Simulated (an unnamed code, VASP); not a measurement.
# Tc: VASP beside the unnamed code

One calculation is typed for both programs; each brings its own data sets and cutoff. How far apart do they land?

Main program and level: unnamed code; plane waves, with VASP 6.6.1 beside it; single point at PBE.

## Step 1: The starting structure

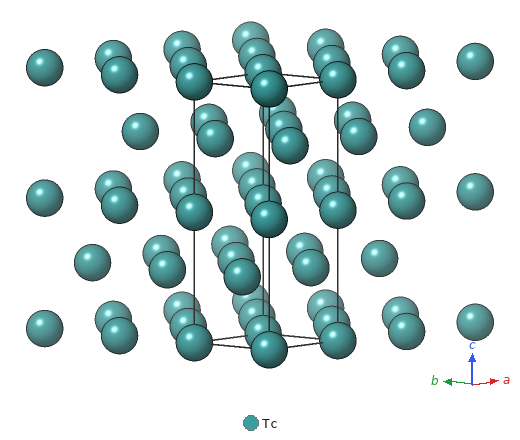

Start, viewed from a free direction; technetium teal. 3×3×1 cells are drawn. Some periodic images of atoms are drawn too.

## Step 2: VASP: single point, PBE

With cell and atoms fixed, the geometry can't cause a difference; cores, projectors, grids and the points listed under the comparison can.

Lines of VASP's logs that name or quote its potential files are left out.

INCAR reads:

```
SYSTEM = Tc
PREC = Accurate
ENCUT = 400
EDIFF = 1E-06
NELM = 100
ISMEAR = -1
SIGMA = 0.05
LREAL = .FALSE.
ALGO = Normal
GGA = PE
NBANDS = 32
LASPH = .TRUE.
LORBIT = 11
LWAVE = .FALSE.
LCHARG = .FALSE.
KPAR = 2
ISIF = 2
```

POSCAR reads:

```
Tc
1.0
    2.7393552909      0.0000000000      0.0000000000
   -1.3696776454      2.3723512719      0.0000000000
    0.0000000000      0.0000000000      8.7696844400
Tc
4
Direct
    0.6666666667      0.3333333333      0.7500000000
    0.0000000000      0.0000000000      0.5000000000
    0.3333333333      0.6666666667      0.2500000000
    0.0000000000      0.0000000000      0.0000000000
```

KPOINTS reads:

```
Automatic mesh
0
Gamma
11 11 3
0 0 0
```

Potentials, in the order of the species: Tc_pv (PBE family, release 64).

Command:

```sh
mpirun -np 2 vasp_std
```

Numbers of over 12 decimals in the logs are rounded to 6 here.

Log:

```text
[banner, memory and clock lines left out]
running    2 mpi-ranks, on    1 nodes
 distrk:  each k-point on    1 cores,    2 groups
 distr:  one band on    1 cores,    1 groups

 POSCAR found type information on POSCAR Tc
 POSCAR found :  1 types and       4 ions
 LDA part: xc-table for (Slater+PW92), standard interpolation
 POSCAR, INCAR and KPOINTS ok, starting setup
 FFT: planning ... GRIDC
 FFT: planning ... GRID_SOFT
 FFT: planning ... GRID
 WAVECAR not read
 entering main loop
       N       E                     dE             d eps       ncg     rms          rms(c)
DAV:   1     0.626038463243E+03    0.62604E+03   -0.27647E+04  2272   0.138E+03
DAV:   2    -0.219249606331E+02   -0.64796E+03   -0.63337E+03  2304   0.460E+02
DAV:   3    -0.439549368458E+02   -0.22030E+02   -0.21541E+02  2760   0.941E+01
DAV:   4    -0.443082292487E+02   -0.35329E+00   -0.35285E+00  2136   0.114E+01
DAV:   5    -0.443156897098E+02   -0.74605E-02   -0.74598E-02  2568   0.141E+00    0.337E+01
DAV:   6    -0.417402854077E+02    0.25754E+01   -0.62964E+00  2216   0.185E+01    0.106E+01
DAV:   7    -0.414235353711E+02    0.31675E+00   -0.13697E+00  2472   0.768E+00    0.130E+00
DAV:   8    -0.414229705784E+02    0.56479E-03   -0.14752E-01  2656   0.357E+00    0.128E+00
DAV:   9    -0.414013562523E+02    0.21614E-01   -0.91878E-02  2712   0.262E+00    0.176E-01
DAV:  10    -0.414015640426E+02   -0.20779E-03   -0.27910E-03  2416   0.436E-01    0.342E-02
DAV:  11    -0.414015653302E+02   -0.12875E-05   -0.10942E-04  2464   0.851E-02    0.139E-02
DAV:  12    -0.414015615563E+02    0.37739E-05   -0.64095E-06  2208   0.224E-02    0.545E-03
DAV:  13    -0.414015583786E+02    0.31777E-05   -0.10138E-06  1128   0.110E-02    0.107E-03
DAV:  14    -0.414015577446E+02    0.63397E-06   -0.26272E-07  1064   0.423E-03
   1 F= -.41401558E+02 E0= -.41388674E+02  d E =-.257680E-01
```

From OUTCAR (step 2):

```text
ion  position               nearest neighbor table
   1  0.667  0.333  0.750-   2 2.70   4 2.70   2 2.70   4 2.70   2 2.70   4 2.70
   2  0.000  0.000  0.500-   1 2.70   3 2.70   3 2.70   1 2.70   1 2.70   3 2.70
   3  0.333  0.667  0.250-   2 2.70   4 2.70   2 2.70   4 2.70   2 2.70   4 2.70
   4  0.000  0.000  0.000-   1 2.70   3 2.70   3 2.70   1 2.70   1 2.70   3 2.70

  LATTYP: Found a hexagonal cell.
 ALAT       =     2.7393552909
 C/A-ratio  =     3.2013680259

 Subroutine GETGRP returns: Found 24 space group operations
 (whereof 12 operations were pure point group operations)

The static configuration has the point symmetry D_3d.
 The point group associated with its full space group is D_6h.

 Found     32 irreducible k-points:

   k-points           NKPTS =     32   k-points in BZ     NKDIM =     32   number of bands    NBANDS=     32

   dimension x,y,z NGX =    18 NGY =   18 NGZ =   60
   dimension x,y,z NGXF=    36 NGYF=   36 NGZF=  120

   ENCUT  =  400.0 eV  29.40 Ry    5.42 a.u.   4.47  4.47 14.30*2*pi/ulx,y,z

   NELECT =      52.0000    total number of electrons

 k-points in reciprocal lattice and weights: Automatic mesh
   0.00000000  0.00000000  0.00000000       0.003
   0.09090909  0.00000000  0.00000000       0.017
   0.18181818  0.00000000  0.00000000       0.017
   0.27272727  0.00000000  0.00000000       0.017
   0.36363636 -0.00000000  0.00000000       0.017
   0.45454545  0.00000000  0.00000000       0.017
   0.09090909  0.09090909  0.00000000       0.017
   0.18181818  0.09090909  0.00000000       0.033
   0.27272727  0.09090909  0.00000000       0.033
[...]
0.27272727  0.27272727  0.33333333       0.033
   0.36363636  0.27272727  0.33333333       0.033

 average (electrostatic) potential at core
       1 -66.9998       2 -66.9425       3 -66.9998       4 -66.9425

 E-fermi :  12.7838

 k-point     1 :       0.0000    0.0000    0.0000
  band No.  band energies     occupation
    ...
     23      11.2742      2.00000
     24      11.5234      2.00000
     25      11.5234      2.00000
     26      11.6353      2.00000
     27      11.6353      2.00000
     28      13.0587      0.00816
     29      13.0587      0.00816
     30      13.7746      0.00000
     31      13.7746      0.00000
     32      14.4260      0.00000

 k-point     2 :       0.0909    0.0000    0.0000
  band No.  band energies     occupation
    ...
     25      11.7798      2.00000
     26      11.8298      2.00000
     27      11.8695      2.00000
     28      12.5350      1.98629
     29      12.7632      1.20359
     30      13.3614      0.00002
     31      13.9264      0.00000
     32      14.2658      0.00000

 k-point     3 :       0.1818    0.0000    0.0000
  band No.  band energies     occupation
    ...
     26      12.3669      1.99952
     27      12.3967      1.99913
     28      12.4968      1.99359
     29      12.5539      1.98006
     30      12.5570      1.97882
     31      14.0912      0.00000
     32      14.5382      0.00000

  Total        0.6625460      0.6625460      1.3284583      0.0000000      0.0000000      0.0000000
  in kB       18.6258150     18.6258150     37.3462648      0.0000000      0.0000000      0.0000000
  external PRESSURE =      24.8659650 kB  Pullay stress =       0.0000000 kB

  energy-cutoff  :      400.00
  volume of cell :       56.99
      direct lattice vectors                 reciprocal lattice vectors
     2.739355291  0.000000000  0.000000000     0.365049398  0.210761368  0.000000000
    -1.369677645  2.372351272  0.000000000     0.000000000  0.421522736  0.000000000
     0.000000000  0.000000000  8.769684440     0.000000000  0.000000000  0.114029188

 POSITION                                       TOTAL-FORCE (eV/Angst)
 -----------------------------------------------------------------------------------
      1.36968      0.79078      6.57726         0.000000     -0.000000      0.000000
      0.00000      0.00000      4.38484        -0.000000      0.000000      0.000000
     -0.00000      1.58157      2.19242        -0.000000      0.000000     -0.000000
      0.00000      0.00000      0.00000        -0.000000      0.000000      0.000000
 -----------------------------------------------------------------------------------
    total drift:                                0.000000     -0.000000      0.000000

  FREE ENERGIE OF THE ION-ELECTRON SYSTEM (eV)
  ---------------------------------------------------
  free  energy   TOTEN  =       -41.4015577446 eV

  energy  without entropy=      -41.3757897628  energy(sigma->0) =      -41.38867375

 total charge
# of ion       s       p       d       tot
------------------------------------------
    1        0.483   6.500   5.107  12.089
    2        0.480   6.499   5.136  12.115
    3        0.483   6.500   5.107  12.089
    4        0.480   6.499   5.136  12.115
--------------------------------------------------
tot          1.926  25.997  20.485  48.408

[... 3 further parts left out ...]
```

The run ends at a pressure of 2.49 GPa.

## Step 3: unnamed code: single point, PBE

The unnamed code runs on its default PAW (the set named soft_2) files.

The same cell, functional, mesh and smearing now go to the unnamed code, which takes its cutoff from its data sets.

input.yaml reads:

```yaml
crystal:
  lattice:
    - [2.7393552909, 0.0, 0.0]
    - [-1.3696776454, 2.3723512719, 0.0]
    - [0.0, 0.0, 8.76968444]
  atoms:
    - { symbol: Tc, position: [0.6666666667, 0.3333333333, 0.75] }
    - { symbol: Tc, position: [0.0, 0.0, 0.5] }
    - { symbol: Tc, position: [0.3333333333, 0.6666666667, 0.25] }
    - { symbol: Tc, position: [0.0, 0.0, 0.0] }
hamiltonian:
  xc: pbe
  pseudopotentials: { kind: paw }
kpoints:
  mp_grid: { grid: [11, 11, 3] }
scf:
  occupations: { method: fermi_dirac, width: 0.05 }
  n_extra_bands: 5
output:
  forces: true
  stress: true
  eigenvalues: true
```

Command:

```sh
dft run input.yaml --threads 2 --pin off --max-ram 4608MiB --backend cpu --events-out ev --progress --plain --runs-dir out
```

Log:

```text
scf.n_extra_bands = 5 over 30 filled bands (N_el = 60.0): the run solves 35 bands
Engine: dft, aarch64-unknown-linux-gnu
Pseudopotentials: kind: paw
Pseudopotential: Tc, paw, valence charge 15, recommended cutoff 500 eV (normal), Tc.paw
Functional definition: PBE
  parameter kappa = 0.804
  parameter beta = 0.066725
  exchange = pbe_x(kappa = kappa, mu = beta*pi^2/3)
  correlation = pbe_c(beta = beta)
Crystal: 4 atoms, lattice volume = 56.992 Å³
Basis set: ecut = 500 eV, 1399 PW (Γ), exchange–correlation on 40×40×128 points (8 copies of the dense FFT grid, shifted against one another)
Bands: 35, of which v1, the nominal top of the filled ones, is band 30 counted from 1 (29 counted from 0)
Symmetry: 24 space group operations
Space group: P63/mmc (ITA 194), of the structure as read, at distance tolerance 3.8e-5 Å
k-points: 32 of 363
Non-local potential: Tc, projectors of the file, l = 0: 3, l = 1: 3, l = 2: 2, l = 3: 2
PAW form: soft (Blöchl's): semilocal exchange-correlation on the pseudo side does not see the compensation charge
PAW one-centre angular grid: Tc, 590 points (default); XC on 64 Gauss nodes
Initial density: superposition of atomic densities (chi_scale 0.1, normalization cell)
Initial wavefunctions: pseudopotential atomic-orbital guess
Functional: x = pbe(κ = 0.804, μ = 0.219515), c = pbe(β = 0.066725)
SCF iter   1: F=—  HF=-21592.790035 eV  |F-HF|=—  |Δ(HF+E_count)|=         —  Δρ=5.70e-2  dr2=1.74e0  ethr=3.10e-3  ⟨swp⟩=4.8  Hψ=3681  notcnv=0
preconditioner: auto → Kerker (q_TF=auto, 2.752 Å⁻¹)  [metal: Δε(μ)=0.100 eV  Ē_g=4.504 eV  σ=0.050 eV  W_gap=0.44  n_scr=24 (ndim 8)  ℏωp=26.0 eV  f_vac=0.000  D(μ)=2.16/eV (n_scr^D=6)]
SCF iter   2: F=—  HF=-21592.297174 eV  |F-HF|=—  |Δ(HF+E_count)|=   4.93e-1  Δρ=2.75e-2  dr2=3.86e-1  ethr=2.90e-3  ⟨swp⟩=2.9  Hψ=2128  notcnv=0  defer=3
SCF iter   3: F=—  HF=-21592.175831 eV  |F-HF|=—  |Δ(HF+E_count)|=   1.21e-1  Δρ=4.57e-3  dr2=5.42e-3  ethr=6.44e-4  ⟨swp⟩=3.0  Hψ=2230  notcnv=0  defer=3
SCF iter   4: F=—  HF=-21592.175740 eV  |F-HF|=—  |Δ(HF+E_count)|=   9.08e-5  Δρ=5.45e-4  dr2=1.29e-4  ethr=9.04e-6  ⟨swp⟩=1.0  Hψ=1181  notcnv=0  defer=3
SCF iter   5: F=—  HF=-21592.175728 eV  |F-HF|=—  |Δ(HF+E_count)|=   1.21e-5  Δρ=1.15e-4  dr2=6.91e-6  ethr=2.16e-7  ⟨swp⟩=2.2  Hψ=1696  notcnv=0  defer=3
SCF iter   6: F=—  HF=-21592.175732 eV  |F-HF|=—  |Δ(HF+E_count)|=   3.34e-6  Δρ=2.29e-5  dr2=3.19e-7  ethr=1.15e-8  ⟨swp⟩=2.0  Hψ=1567  notcnv=0  defer=3
SCF iter   7: F=-21592.175732 eV  HF=-21592.175732 eV  |F-HF|=1.97e-8  |Δ(HF+E_count)|=   4.51e-8  Δρ=6.33e-6  dr2=2.92e-8  ethr=1.67e-10  ⟨swp⟩=4.6  Hψ=3728  notcnv=0
SCF 1 converged in 7 iterations: F = -21592.175732 eV  dr2 = 2.92e-8
  greatest PAW one-centre occupation: 0.990 electrons in one spin orbital (limit 2), on the Tc atom at site 2 (counted from 0), in its partial waves of l = 0
SCF converged after 7 iterations
Free energy (F): -21592.175732 eV
Harris-Foulkes:  -21592.175732 eV  (|F-HF|=1.97e-8)
Internal energy: -21592.149945 eV  (E = F + TS)
E sigma→0 (E₀):  -21592.162838 eV
Entropy (-TS):   -0.025787 eV (-6.447 meV/atom)
Fermi energy:    22.536347 eV
--- Per-component energies (eV) ---
  E_band       = -187.813304
  E_kinetic    = 2495.839826
  E_local      = -4716.337604  (includes V_loc(G=0)·N_el)
  E_nonlocal   = 1144.434537
  E_hartree    = 1275.363903
  E_xc         = -958.882246
  E_vxc        = -1181.067249  (∫ρ·V_xc dr)
  E_paw        = -13113.123432  (= ΣΔE_a)
  E_vpaw       = -481.406728  (= ΣTr[D̂ρ^β])
  E_aug_tail   = -0.000118  (compensation charges beyond the density's cutoff)
  E_ewald      = -7719.444811
  E_smearing   = -0.025787  (= −TS)
  E_closure    = 0.000000  (closes the sum)
  Σ components = -21592.175732   (vs F -21592.175732, Δ=0.00e0)
--- Forces (eV/Å), atoms counted from 1 ---
  atom   1  Tc    -0.00000000    -0.00000000     0.00000000
  atom   2  Tc    -0.00000000    -0.00000000     0.00000000
  atom   3  Tc     0.00000000     0.00000000    -0.00000000
  atom   4  Tc    -0.00000000     0.00000000    -0.00000000
  max |Σ_I F_I| component: 2.31e-18 eV/Å
--- Stress (GPa, compression-positive) ---
        3.662551       0.000000       0.000000
        0.000000       3.662551      -0.000000
        0.000000      -0.000000       5.589418
  P = ⅓ Tr σ = 4.3048 GPa (43.048 kbar)
--- Band table (eV; the first three rows and the last of 32) ---
  k-point 0: bands = [... 26 lower, 21.0240, 21.2721, 21.2721, 21.3863, 21.3863, 22.8113, 22.8113, 23.5285, ... 1 higher]
  k-point 1: bands = [... 26 lower, 21.1029, 21.1029, 21.1896, 21.1896, 21.7021, 23.0625, 23.0625, 23.3354, ... 1 higher]
  k-point 2: bands = [... 26 lower, 20.8790, 21.4477, 21.5288, 21.5810, 21.6209, 22.2873, 22.5155, 23.1156, ... 1 higher]
  k-point 31: bands = [... 26 lower, 20.7297, 21.0713, 22.2886, 22.4521, 23.3943, 23.6463, 24.8456, 25.0737, ... 1 higher]
```

It took 2.1 s on 2 threads of Arm Neoverse V1, shared host; peak memory 0.35 GiB.

In the SCF lines HF is the Harris–Foulkes energy and dr2 the Hartree energy of the density residual, in eV; the loop may stop once dr2 is under the threshold and the program's other checks hold. Hψ counts applications of the Hamiltonian.

The run ends at a pressure of 4.30 GPa.

## Step 4: Comparison

Known differences besides the PAW data sets themselves: the data sets hold 60 valence electrons in the unnamed code (default PAW (the set named soft_2) files) and 52 in VASP; the cutoff is 500 eV in the unnamed code and 400 eV in VASP. Total energies have different zeros and are not compared.

Both answers:

```tsv
quantity	unnamed code	VASP	difference
pressure (GPa)	4.30	2.49	+1.82
```

## Step 5: Looking for the cause

The difference is large enough to ask for its cause, so further runs change the set-up of one program at a time, as the table lists.

```tsv
run	difference in pressure (GPa)
as above	1.8
The unnamed code's all-electron LAPW method	1.8
The unnamed code's larger PAW set (cutoff 600 eV)	1.8
norm-conserving potentials (cutoff 1143 eV)	1.8
```

Wall times of the further runs, in the table's order: the unnamed code 28 s, the unnamed code 2.6 s and the unnamed code 7 s, on 2 threads of Arm Neoverse V1, shared host.

## Step 6: What came out

```json
{
 "difference in pressure (single point, PBE)": "1.8 GPa"
}
```

What this shows: The difference in pressure is 1.8 GPa (single point, PBE), beyond the 1 GPa picked in this series as the mark of a large difference. For single point, PBE: no further run halves the difference in pressure; only the unnamed code's side was varied, and the unnamed code's runs with other potentials lie closer to each other than to VASP, which for this quantity points to VASP's side; this was not tested here. The all-electron run, which needs no data set, lies 1.8 GPa from VASP and 0.029 GPa from the unnamed code's PAW result, so it sides with the unnamed code. Differences of this kind measure data sets and numerical settings, not the functional's error against experiment.

[Lines on the potential files, build, host, timing and source positions are cut from VASP's logs without a mark.]

[Logs are printed without paths, hosts, clocks, repeated set-up lines and the standing remarks that a program may print on its own settings, such as how far it seeks lower states.]

[Hosts, paths, dates, database ids (printed as entryN), source tags and the programs' standing remarks are cut or masked in the printed files.]
